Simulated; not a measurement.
## Single-point calculation of LiC8

System: LiC8 (Cm, 9 atoms in the cell).
Method: DFT, r2SCAN, dispersion d3bj, plane waves, PAW, no spin polarisation.

The structure derives from an entry of the Crystallography Open Database. Figures and captions count atoms from 1; the log counts them from 0 in places.

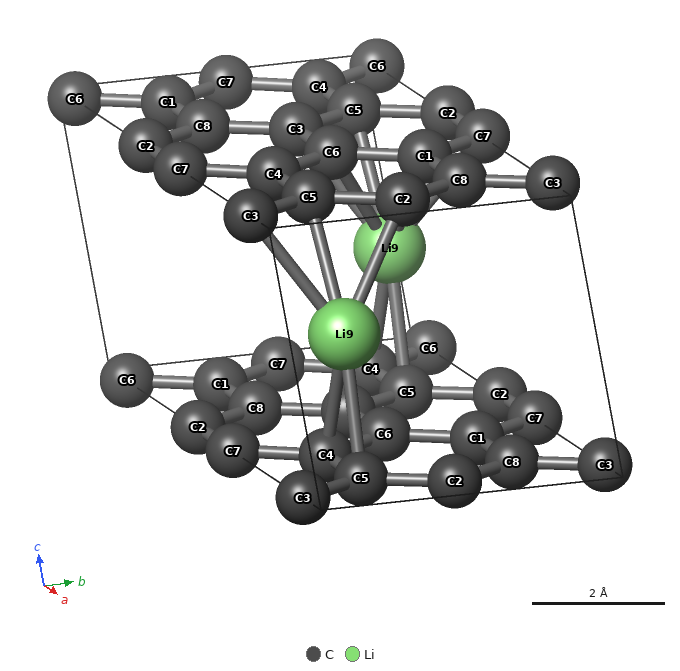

Fig. 1: The input geometry (ball-and-stick view of the cell 2 times as large as that of the calculation, set on its symmetry axes, seen slightly off an axis; atoms are numbered from 1 in the order of the input).

### Results in brief

```json
{"quantity": "outcome", "value": "converged"}
{"quantity": "space group (tolerance 0.01 Å)", "value": "Cm (8)"}
{"quantity": "electrons treated", "value": "35"}
{"quantity": "free energy", "value": "−2219.0696 eV"}
{"quantity": "Fermi energy", "value": "7.764 eV"}
{"quantity": "gap on the k-point mesh", "value": "none (metallic)"}
{"quantity": "pressure", "value": "−1.00 GPa"}
{"quantity": "largest force (length of the vector)", "value": "0.013 eV/Å"}
{"quantity": "hardware", "value": "2 threads of Intel Xeon (Granite Rapids), 16 GiB of memory available, shared host"}
{"quantity": "wall time", "value": "58 s (CPU time 1.9 min)"}
{"quantity": "peak memory", "value": "2 GiB"}
```

### Notes

Settings chosen away from the usual ones: hamiltonian.dispersion set to d3bj. Notes on the run: the dispersion correction has no parameters fitted for this combination and takes those fitted for r2SCAN with other terms.

### The input
```yaml
crystal:
  lattice:
    - [0.0, 2.1341134362, 3.8972682738]
    - [2.4789929724, -0.0239265541, 7.8088977084]
    - [2.4789929725, 4.2921534265, -0.0143611607]
  atoms:
    - { symbol: C, position: [0.1673849, 0.4177005553, 0.0822994447] }
    - { symbol: C, position: [0.1661833868, 0.4186891059, 0.5837293041] }
    - { symbol: C, position: [0.1710202067, 0.9162706959, 0.0813108941] }
    - { symbol: C, position: [0.1670128014, 0.9159516768, 0.5840483232] }
    - { symbol: C, position: [0.8340044016, 0.0829237957, 0.4170762043] }
    - { symbol: C, position: [0.8361694461, 0.0838840166, 0.9156587658] }
    - { symbol: C, position: [0.8352550111, 0.5843412342, 0.4161159834] }
    - { symbol: C, position: [0.8341882345, 0.5833481362, 0.9166518638] }
    - { symbol: Li, position: [0.2665593898, 0.1357796723, 0.3642203277] }
basis:
  ecutwfc: 500
kpoints:
  mp_grid: { grid: [14, 14, 14] }
hamiltonian:
  xc: r2scan
  dispersion: d3bj
scf:
  occupations: { method: gaussian, width: 0.1 }
output:
  forces: true
  eigenvalues: true
  stress: true
```

Run as:
```bash
dft run input.yaml --threads 2 --pin off --max-ram 5120MiB --backend cpu --events-out ev --progress --plain --runs-dir out
```

### The program's output
```
Warning: the engine holds no damping parameters fitted to this dispersion correction and functional, so the run takes those fitted to r2scan beside the three-body term, which d3bj leaves out (hamiltonian.dispersion, under Limitations)
Engine: dft, x86_64-unknown-linux-gnu
Pseudopotentials: kind: paw
Pseudopotential: C, paw, valence charge 4, recommended cutoff 500 eV (meta_gga), C.paw
Pseudopotential: Li, paw, valence charge 3, recommended cutoff 500 eV (meta_gga), Li.paw
Functional definition: r2SCAN
  parameter k0 = 0.174
  parameter k1 = 0.065
  parameter a1 = 4.9479
  exchange = r2scan_x(k0 = k0, k1 = k1, a1 = a1)
  correlation = r2scan_c
Crystal: 9 atoms, lattice volume = 83.088 Å³
Basis set: ecut = 500 eV, 2099 PW (Γ), exchange–correlation on 144×240×160 points (64 copies of the dense FFT grid, shifted against one another)
Bands: 27, of which v1, the nominal top of the filled ones, is band 18 counted from 1 (17 counted from 0)
Symmetry: 2 space group operations
Space group: Cm (ITA 8), of the structure as read, at distance tolerance 4.4e-5 Å
k-points: 744 of 2744 (time reversal used)
Non-local potential: C, projectors of the file, l = 0: 2, l = 1: 2, l = 2: 1
Non-local potential: Li, projectors of the file, l = 0: 3, l = 1: 2, l = 2: 1
PAW form: soft (Blöchl's): semilocal exchange-correlation on the pseudo side does not see the compensation charge
PAW frozen core: C, regenerated for the run's functional (the file was generated under x = pbe(κ = 0.804, μ = 0.2195149727645171), c = pbe(β = 0.06672455060314922))
PAW one-centre angular grid: C, 302 points (default); XC on 239 of its mesh's 2573 points in the sphere
PAW one-centre angular grid: Li, 302 points (default); XC on 327 of its mesh's 2665 points in the sphere
Initial density: superposition of atomic densities (neutral atoms: chi_scale 0, normalization atom), corrected by the library's trained network
Initial wavefunctions: pseudopotential atomic-orbital guess
Functional: x = r2scan, c = r2scan; τ floored in thin density (d = 2e-4 eV/Å³)
SCF iter   1: F=—  HF=-2218.906374 eV  |F-HF|=—  |Δ(HF+E_count)|=         —  Δρ=6.90e-3  dr2=1.51e-2  dr2_τ=1.66e0  ethr=1.77e-3  ⟨swp⟩=6.1  Hψ=103074  notcnv=0  defer=389
preconditioner: auto → LDOS  [metal: Δε(μ)=0.001 eV  Ē_g=16.215 eV  σ=0.100 eV  W_gap=0.00  n_scr=14 (ndim 8)  ℏωp=23.4 eV  f_vac=0.083  D(μ)=2.06/eV (n_scr^D=14)  β→1.0]
SCF iter   2: F=—  HF=-2219.069398 eV  |F-HF|=—  |Δ(HF+E_count)|=   1.63e-1  Δρ=1.38e-3  dr2=1.08e-3  dr2_τ=1.21e-4  ethr=4.31e-5  ⟨swp⟩=2.1  Hψ=43565  notcnv=0  defer=2652
SCF iter   3: F=—  HF=-2219.069565 eV  |F-HF|=—  |Δ(HF+E_count)|=   1.67e-4  Δρ=4.38e-4  dr2=1.97e-4  dr2_τ=1.95e-5  ethr=3.10e-6  ⟨swp⟩=2.8  Hψ=37274  notcnv=0  defer=2652
SCF iter   4: F=—  HF=-2219.069514 eV  |F-HF|=—  |Δ(HF+E_count)|=   5.01e-5  Δρ=9.75e-5  dr2=7.64e-6  dr2_τ=3.86e-7  ethr=5.62e-7  ⟨swp⟩=2.2  Hψ=28693  notcnv=0  defer=2652
SCF iter   5: F=—  HF=-2219.069562 eV  |F-HF|=—  |Δ(HF+E_count)|=   4.73e-5  Δρ=2.76e-5  dr2=5.69e-7  dr2_τ=1.23e-7  ethr=2.18e-8  ⟨swp⟩=2.3  Hψ=28564  notcnv=0  defer=2652
SCF iter   6: F=-2219.069562 eV  HF=-2219.069562 eV  |F-HF|=1.31e-8  |Δ(HF+E_count)|=   1.42e-7  Δρ=5.92e-6  dr2=3.32e-8  dr2_τ=2.23e-9  ethr=2.86e-10  ⟨swp⟩=11.9  Hψ=112822  notcnv=0
SCF 1 converged in 6 iterations: F = -2219.069562 eV  dr2 = 3.32e-8
  greatest PAW one-centre occupation: 0.999 electrons in one spin orbital (limit 2), on the Li atom at site 8 (counted from 0), in its partial waves of l = 0
SCF converged after 6 iterations
Free energy (F): -2219.069562 eV
Harris-Foulkes:  -2219.069562 eV  (|F-HF|=1.31e-8)
Internal energy: -2219.059484 eV  (E = F + TS)
E sigma→0 (E₀):  -2219.064523 eV
Entropy (-TS):   -0.010077 eV (-1.120 meV/atom)
Fermi energy:    7.763870 eV
--- Per-component energies (eV) ---
  E_band       = -182.333405
  E_kinetic    = 753.394347
  E_local      = -1532.115511  (includes V_loc(G=0)·N_el)
  E_nonlocal   = 180.686387
  E_hartree    = 498.129217
  E_xc         = -389.976737
  E_vxc        = -540.958824  (∫ρ·V_xc dr)
  E_paw        = -828.791733  (= ΣΔE_a)
  E_vpaw       = -69.963190  (= ΣTr[D̂ρ^β])
  E_aug_tail   = -0.000065  (compensation charges beyond the density's cutoff)
  E_vtau       = 30.365387  (kinetic-family band-sum trace: ∫τ·v_τ [+ j·A + Jᵃ·Aᵃ] dr)
  E_ewald      = -899.615771
  E_disp       = -0.571428  (pairwise vdW)
  E_core_change = -0.198190  (= ΣΔE_core)
  E_smearing   = -0.010077  (= −TS)
  E_closure    = 0.000000  (closes the sum)
  Σ components = -2219.069562   (vs F -2219.069562, Δ=0.00e0)
--- Forces (eV/Å), atoms counted from 1 ---
  atom   1  C     -0.00000000    -0.01034990     0.00071261
  atom   2  C     -0.00040068    -0.00967899     0.00147670
  atom   3  C      0.00040068    -0.00967899     0.00147670
  atom   4  C     -0.00000000    -0.01213144    -0.00010032
  atom   5  C      0.00000000     0.01247070    -0.00231911
  atom   6  C     -0.00235242     0.01021855     0.00023220
  atom   7  C      0.00235242     0.01021855     0.00023220
  atom   8  C      0.00000000     0.00941343     0.00075390
  atom   9  Li     0.00000000    -0.00046451    -0.00235512
  max |Σ_I F_I| component: 1.10e-4 eV/Å
--- Stress (GPa, compression-positive) ---
       -0.888301      -0.000000       0.000000
       -0.000000      -0.893097       0.007783
        0.000000       0.007783      -1.211299
  P = ⅓ Tr σ = -0.9976 GPa (-9.976 kbar)
--- Band table (eV; the first three rows and the last of 744) ---
  k-point 0: bands = ["-41.8447", "-14.2654", "-8.8395", "-8.8296", "-8.7180", "-7.5873", "-7.4409", "-7.4217", "-1.4805", "-0.2843", "-0.2678", "-0.2159", "3.0726", "3.2678", "3.3243", "3.5411", "3.7030", "7.4849", "7.7660", "7.8346", "9.0683", "13.7207", "13.7897", "13.8445", "15.0078", "15.0521", "15.3541"]
  k-point 1: bands = ["-41.8447", "-14.2336", "-9.2006", "-8.9226", "-8.8288", "-7.4049", "-7.2904", "-7.0382", "-1.4467", "-0.3807", "-0.3385", "-0.2194", "3.0337", "3.1625", "3.2257", "3.4209", "3.6298", "7.5538", "7.8620", "8.0360", "9.1096", "13.7926", "13.9069", "13.9688", "15.0297", "15.1791", "15.2141"]
  k-point 2: bands = ["-41.8447", "-14.1381", "-9.8515", "-9.1136", "-9.0427", "-7.0332", "-6.9447", "-6.2496", "-1.3458", "-0.6666", "-0.6232", "-0.1305", "2.7705", "2.8532", "3.0185", "3.1317", "3.5257", "7.7425", "8.0493", "8.6376", "9.2351", "13.8431", "14.3247", "14.3907", "14.7483", "15.0828", "15.5687"]
  k-point 743: bands = ["-41.8446", "-12.7256", "-12.6656", "-9.7206", "-9.7020", "-4.8169", "-4.7551", "-2.9330", "-2.9304", "-1.4517", "-1.4280", "-0.1918", "-0.0546", "1.1774", "1.2071", "2.7187", "2.9976", "9.3838", "9.4749", "11.9164", "12.7385", "13.7267", "13.9177", "14.6167", "14.6730", "15.5749", "17.2872"]
```
